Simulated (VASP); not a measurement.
# P2W: vacancies and antisites compared, part 2 of 7

Wanted: a map of the native defects of P2W, all in one supercell and at one level. The start is a cell from a database of measured crystal structures.

VASP 6.6.1, plane waves and PAW; the level of theory is named at each step.

Still holding for the runs below: The k-mesh is coarse for a metal.

So far. Step 2 (The host at zero pressure): The run ended after 7 ionic steps, 0.011 eV below its first step, once forces and stress met EDIFFG = -0.02.

## Step 3: The perfect supercell

Level of this step: PBEsol; plane waves and PAW (W, P) (VASP).

System of this step: P2W. It takes space group Cmc2_1 (No. 36, orthorhombic). Conventional cell: a = 3.153 Å, b = 11.123 Å, c = 4.945 Å, α = 90.00°, β = 90.00°, γ = 90.00°. Nearest to W lie 7 P at 2.47 to 2.49 Å. Nearest to P lie 1 P at 2.16 Å and 3 W at 2.48 to 2.49 Å. Nearest to P lie 1 P at 2.16 Å and 4 W at 2.47 to 2.48 Å. Farther neighbours are not listed.

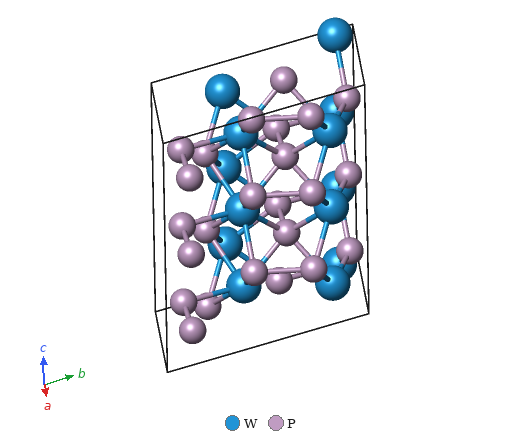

The cell of this step (tungsten blue, phosphorus pink). Some periodic images of atoms are drawn too.

The same cell, mesh and cutoff without the defect give the energy to subtract and, in a gapped host, the band edges to count from, so that most errors cancel.

INCAR

```
SYSTEM = P2W
PREC = Normal
ENCUT = 300
EDIFF = 1E-05
NELM = 120
ISMEAR = 1
SIGMA = 0.2
LREAL = Auto
ALGO = Fast
GGA = PS
LORBIT = 11
LWAVE = .FALSE.
LCHARG = .FALSE.
KPAR = 4
NCORE = 2
```

POSCAR

```
P2W
1.0
    1.5765670832      5.5614396217      4.9446557698
    1.5765670832     -5.5614396217      4.9446557698
    9.4594024992      0.0000000000      0.0000000000
W P
12 24
Direct
    0.6574061894      0.8430688428      0.0832541613
    0.6574061894      0.8430688428      0.4165874946
    0.1574061894      0.3430688428      0.2499208280
    0.6574061894      0.8430688428      0.7499208280
    0.1574061894      0.3430688428      0.5832541613
    0.1574061894      0.3430688428      0.9165874946
    0.5930688428      0.4074061894      0.1665874946
    0.5930688428      0.4074061894      0.4999208280
    0.0930688428      0.9074061894      0.3332541613
    0.5930688428      0.4074061894      0.8332541613
    0.0930688428      0.9074061894      0.6665874946
    0.0930688428      0.9074061894      0.9999208280
    0.3529419184      0.9464204016      0.1167729467
    0.3529419184      0.9464204016      0.4501062800
    0.8529419184      0.4464204016      0.2834396133
    0.3529419184      0.9464204016      0.7834396133
    0.8529419184      0.4464204016      0.6167729467
    0.8529419184      0.4464204016      0.9501062800
    0.1964204016      0.6029419184      0.0334396133
    0.1964204016      0.6029419184      0.3667729467
    0.6964204016      0.1029419184      0.2001062800
    0.1964204016      0.6029419184      0.7001062800
    0.6964204016      0.1029419184      0.5334396133
    0.6964204016      0.1029419184      0.8667729467
    0.3789243230      0.2382383248      0.0638062254
    0.3789243230      0.2382383248      0.3971395587
    0.8789243230      0.7382383248      0.2304728920
    0.3789243230      0.2382383248      0.7304728920
    0.8789243230      0.7382383248      0.5638062254
    0.8789243230      0.7382383248      0.8971395587
    0.9882383248      0.1289243230      0.1471395587
    0.9882383248      0.1289243230      0.4804728920
    0.4882383248      0.6289243230      0.3138062254
    0.9882383248      0.1289243230      0.8138062254
    0.4882383248      0.6289243230      0.6471395587
    0.4882383248      0.6289243230      0.9804728920
```

KPOINTS

```
Automatic mesh
0
Gamma
3 3 3
0 0 0
```

The projector-augmented-wave data sets are W and P (PBE family, release 64).

Command:

```sh
> mpirun -np 8 vasp_std
```

Log:

```text
[banner, memory and clock lines left out]
running    8 mpi-ranks, on    1 nodes
 distrk:  each k-point on    2 cores,    4 groups
 distr:  one band on    2 cores,    1 groups

 POSCAR found type information on POSCAR W P
 POSCAR found :  2 types and      36 ions
 [... a notice as in an earlier step ...]

 LDA part: xc-table for (Slater+PW92), standard interpolation
 POSCAR, INCAR and KPOINTS ok, starting setup
 FFT: planning ... GRIDC
 FFT: planning ... GRID_SOFT
 FFT: planning ... GRID
 WAVECAR not read
 entering main loop
       N       E                     dE             d eps       ncg     rms          rms(c)
DAV:   1     0.499158159477E+03    0.49916E+03   -0.60487E+04  2300   0.955E+02
DAV:   2    -0.272245898239E+03   -0.77140E+03   -0.73971E+03  2939   0.229E+02
DAV:   3    -0.331106915693E+03   -0.58861E+02   -0.57239E+02  2952   0.621E+01
DAV:   4    -0.333092469906E+03   -0.19856E+01   -0.19576E+01  2896   0.120E+01
DAV:   5    -0.333170275746E+03   -0.77806E-01   -0.77247E-01  2984   0.213E+00    0.990E+01
RMM:   6    -0.322735962529E+03    0.10434E+02   -0.41772E+01  2670   0.125E+01    0.402E+01
RMM:   7    -0.322126888075E+03    0.60907E+00   -0.12588E+01  2853   0.761E+00    0.177E+01
RMM:   8    -0.321871238822E+03    0.25565E+00   -0.17676E+00  2610   0.337E+00    0.219E+00
RMM:   9    -0.321877398184E+03   -0.61594E-02   -0.49545E-01  2754   0.174E+00    0.220E+00
RMM:  10    -0.321881190523E+03   -0.37923E-02   -0.13350E-01  3100   0.754E-01    0.208E+00
RMM:  11    -0.321881749407E+03   -0.55888E-03   -0.19473E-02  3145   0.283E-01    0.187E+00
RMM:  12    -0.321874691225E+03    0.70582E-02   -0.30100E-02  2975   0.340E-01    0.142E+00
RMM:  13    -0.321875818031E+03   -0.11268E-02   -0.16753E-02  2972   0.228E-01    0.279E-01
RMM:  14    -0.321874943816E+03    0.87422E-03   -0.21389E-03  2625   0.113E-01    0.158E-01
RMM:  15    -0.321874797761E+03    0.14605E-03   -0.14334E-03  2665   0.660E-02    0.125E-01
RMM:  16    -0.321874802041E+03   -0.42798E-05   -0.21367E-04  2741   0.345E-02    0.431E-02
RMM:  17    -0.321874795618E+03    0.64235E-05   -0.43678E-04  3021   0.366E-02    0.397E-02
RMM:  18    -0.321874789781E+03    0.58362E-05   -0.59305E-05  2200   0.201E-02
   1 F= -.32187479E+03 E0= -.32187395E+03  d E =-.251837E-02
```

Run time: 38 s. Hardware: 8 MPI ranks of Intel Xeon Platinum 8488C (Sapphire Rapids), shared host; peak memory 1.9 GiB; 4.6 min of CPU time.

OUTCAR, selected parts (step 3):

```text
  LATTYP: Found a base centered monoclinic cell.
 ALAT       =    10.3798235919
 B/A-ratio  =     1.0715865395
 C/A-ratio  =     0.9113259407
 COS(beta)  =    -0.3037753136

 Subroutine GETGRP returns: Found  2 space group operations
 (whereof  1 operations were pure point group operations)

The static configuration has the point symmetry C_1 .
 The point group associated with its full space group is C_1h.

 Found     10 irreducible k-points:

   k-points           NKPTS =     10   k-points in BZ     NKDIM =     10   number of bands    NBANDS=    115

   dimension x,y,z NGX =    32 NGY =   32 NGZ =   40
   dimension x,y,z NGXF=    64 NGYF=   64 NGZF=   80

   ENCUT  =  300.0 eV  22.05 Ry    4.70 a.u.  10.74 10.74 13.36*2*pi/ulx,y,z

   NELECT =     192.0000    total number of electrons

 E-fermi :   9.3598

 k-point     1 :       0.0000    0.0000    0.0000
  band No.  band energies     occupation
    ...
     92       8.2760      2.00000
     93       8.2760      2.00000
     94       8.3938      2.00000
     95       9.1208      2.07064
     96       9.1208      2.07064
     97       9.6016     -0.07084
     98      10.3598     -0.00000
     99      10.3598     -0.00000
    100      10.6330     -0.00000
    101      10.6751     -0.00000
    ...

 k-point     2 :       0.3333    0.0000    0.0000
  band No.  band energies     occupation
    ...
     92       8.5184      2.00000
     93       8.6423      2.00000
     94       8.8106      2.00072
     95       8.8109      2.00072
     96       9.3619      0.98224
     97       9.7549     -0.01730
     98      10.1501     -0.00000
     99      10.1718     -0.00000
    100      10.1991     -0.00000
    101      10.2623     -0.00000
    ...

  Total       -3.3034932     -0.0214356     -1.1935345      0.0000000      0.0000000      0.1164313
  in kB      -10.1734208     -0.0660131     -3.6756028      0.0000000      0.0000000      0.3585613
  external PRESSURE =      -4.6383455 kB  Pullay stress =       0.0000000 kB

  energy-cutoff  :      300.00
  volume of cell :      520.26
      direct lattice vectors                 reciprocal lattice vectors
     1.576567083  5.561439622  4.944655770     0.000000000  0.089904779  0.101119274
     1.576567083 -5.561439622  4.944655770     0.000000000 -0.089904779  0.101119274
     9.459402499  0.000000000  0.000000000     0.105714922  0.000000000 -0.033706425

 POSITION                                       TOTAL-FORCE (eV/Angst)
 -----------------------------------------------------------------------------------
      3.15313     -1.03255      7.41933         0.001201     -0.085573      0.002078
      6.30627     -1.03255      7.41933         0.001201     -0.085573      0.002078
      3.15313     -1.03255      2.47468         0.001201     -0.085573      0.002078
      9.45940     -1.03255      7.41933         0.001201     -0.085573      0.002078
      6.30627     -1.03255      2.47468         0.001201     -0.085573      0.002078
      9.45940     -1.03255      2.47468         0.001201     -0.085573      0.002078
      3.15313      1.03255      4.94700         0.001201      0.085573      0.002078
      6.30627      1.03255      4.94700         0.001201      0.085573      0.002078
      4.72970     -4.52889      4.94700         0.001201      0.085573      0.002078
      9.45940      1.03255      4.94700         0.001201      0.085573      0.002078
      7.88284     -4.52889      4.94700         0.001201      0.085573      0.002078
     11.03597     -4.52889      4.94700         0.001201      0.085573      0.002078
      3.15313     -3.30059      6.42490         0.000945      0.002684     -0.018166
      6.30627     -3.30059      6.42490         0.000945      0.002684     -0.018166
      4.72970      2.26084      6.42490         0.000945      0.002684     -0.018166
      9.45940     -3.30059      6.42490         0.000945      0.002684     -0.018166
      7.88284      2.26084      6.42490         0.000945      0.002684     -0.018166
     11.03597      2.26084      6.42490         0.000945      0.002684     -0.018166
      1.57657     -2.26084      3.95257         0.000945     -0.002684     -0.018166
      4.72970     -2.26084      3.95257         0.000945     -0.002684     -0.018166
      3.15313      3.30059      3.95257         0.000945     -0.002684     -0.018166
      7.88284     -2.26084      3.95257         0.000945     -0.002684     -0.018166
      6.30627      3.30059      3.95257         0.000945     -0.002684     -0.018166
      9.45940      3.30059      3.95257         0.000945     -0.002684     -0.018166
      1.57657      0.78242      3.05166        -0.002146     -0.000022      0.016087
      4.72970      0.78242      3.05166        -0.002146     -0.000022      0.016087
      4.72970      0.78242      7.99631        -0.002146     -0.000022      0.016087
      7.88284      0.78242      3.05166        -0.002146     -0.000022      0.016087
      7.88284      0.78242      7.99631        -0.002146     -0.000022      0.016087
     11.03597      0.78242      7.99631        -0.002146     -0.000022      0.016087
      3.15313      4.77902      5.52398        -0.002146      0.000022      0.016087
      6.30627      4.77902      5.52398        -0.002146      0.000022      0.016087
      4.72970     -0.78242      5.52398        -0.002146      0.000022      0.016087
      9.45940      4.77902      5.52398        -0.002146      0.000022      0.016087
      7.88284     -0.78242      5.52398        -0.002146      0.000022      0.016087
     11.03597     -0.78242      5.52398        -0.002146      0.000022      0.016087
 -----------------------------------------------------------------------------------
    total drift:                               -0.062273     -0.000000      0.040526

  FREE ENERGIE OF THE ION-ELECTRON SYSTEM (eV)
  ---------------------------------------------------
  free  energy   TOTEN  =      -321.8747897814 eV

  energy  without entropy=     -321.8722714088  energy(sigma->0) =     -321.87395032

 total charge
# of ion       s       p       d       tot
------------------------------------------
    1        0.562   0.686   4.529   5.778
    2        0.562   0.686   4.529   5.778
    3        0.562   0.686   4.529   5.778
    4        0.562   0.686   4.529   5.778
    5        0.562   0.686   4.529   5.778
    6        0.562   0.686   4.529   5.778
    7        0.562   0.686   4.529   5.778
    8        0.562   0.686   4.529   5.778
    9        0.562   0.686   4.529   5.778
   10        0.562   0.686   4.529   5.778
   11        0.562   0.686   4.529   5.778
   12        0.562   0.686   4.529   5.778
   13        1.030   1.457   0.000   2.487
   14        1.030   1.457   0.000   2.487
   15        1.030   1.457   0.000   2.487
   16        1.030   1.457   0.000   2.487
   17        1.030   1.457   0.000   2.487
   18        1.030   1.457   0.000   2.487
   19        1.030   1.457   0.000   2.487
   20        1.030   1.457   0.000   2.487
   21        1.030   1.457   0.000   2.487
   22        1.030   1.457   0.000   2.487
   23        1.030   1.457   0.000   2.487
   24        1.030   1.457   0.000   2.487
   25        1.022   1.470   0.000   2.492
   26        1.022   1.470   0.000   2.492
   27        1.022   1.470   0.000   2.492
   28        1.022   1.470   0.000   2.492
   29        1.022   1.470   0.000   2.492
   30        1.022   1.470   0.000   2.492
   31        1.022   1.470   0.000   2.492
   32        1.022   1.470   0.000   2.492
   33        1.022   1.470   0.000   2.492
   34        1.022   1.470   0.000   2.492
   35        1.022   1.470   0.000   2.492
   36        1.022   1.470   0.000   2.492
--------------------------------------------------
tot         31.374  43.359  54.348 129.081

[... 7 further parts left out ...]
```

Numbers from this step:

```yaml
electronic_cycles: 18
electrons: 192
free_energy_toten: -321.8748 eV
energy_at_zero_smearing: -321.8740 eV
fermi_energy: 9.360 eV
```

Force (size) by element, in eV/Å:

```csv
element,atoms,mean,spread (r.m.s.),least,largest
W,12,0.0856,0.0000,0.0856,0.0856
P,24,0.0173,0.0011,0.0162,0.0184
```

The atoms with the largest values:

```csv
atom,"x, y, z (Å)",force (eV/Å)
W1,"3.15, -1.03, 7.42","0.0012, -0.0856, 0.0021"
W2,"6.31, -1.03, 7.42","0.0012, -0.0856, 0.0021"
W3,"3.15, -1.03, 2.47","0.0012, -0.0856, 0.0021"
W4,"9.46, -1.03, 7.42","0.0012, -0.0856, 0.0021"
W5,"6.31, -1.03, 2.47","0.0012, -0.0856, 0.0021"
W6,"9.46, -1.03, 2.47","0.0012, -0.0856, 0.0021"
W7,"3.15, 1.03, 4.95","0.0012, 0.0856, 0.0021"
W8,"6.31, 1.03, 4.95","0.0012, 0.0856, 0.0021"
```

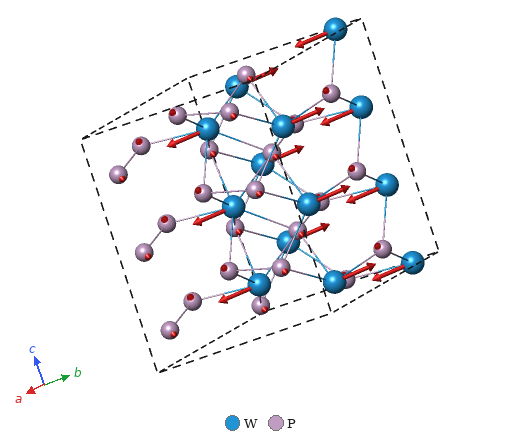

Force as arrows, the longest 0.0856 eV/Å. Some periodic images of atoms are drawn too.

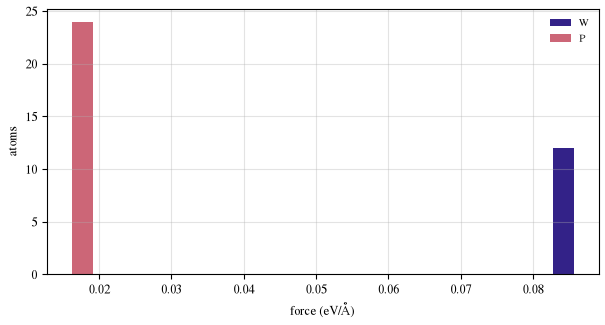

Force as a stacked histogram.

The host is treated as a metal, as its relaxation found a gap under 0.3 eV or none, and only the neutral defect is run.

[end of part 2 of 7]

[Lines on the potential files, build, host, timing and source positions are cut from VASP's logs without a mark.]

[Logs are printed without paths, hosts, clocks, repeated set-up lines and the standing remarks that a program may print on its own settings, such as how far it seeks lower states.]

[Hosts, paths, dates, database ids (printed as entryN), source tags and the programs' standing remarks are cut or masked in the printed files.]

[Runs that stopped without an error message from VASP are left out.]

[In band tables of VASP the shares of atoms and orbitals are scaled to a sum of 1 inside the atoms' spheres.]
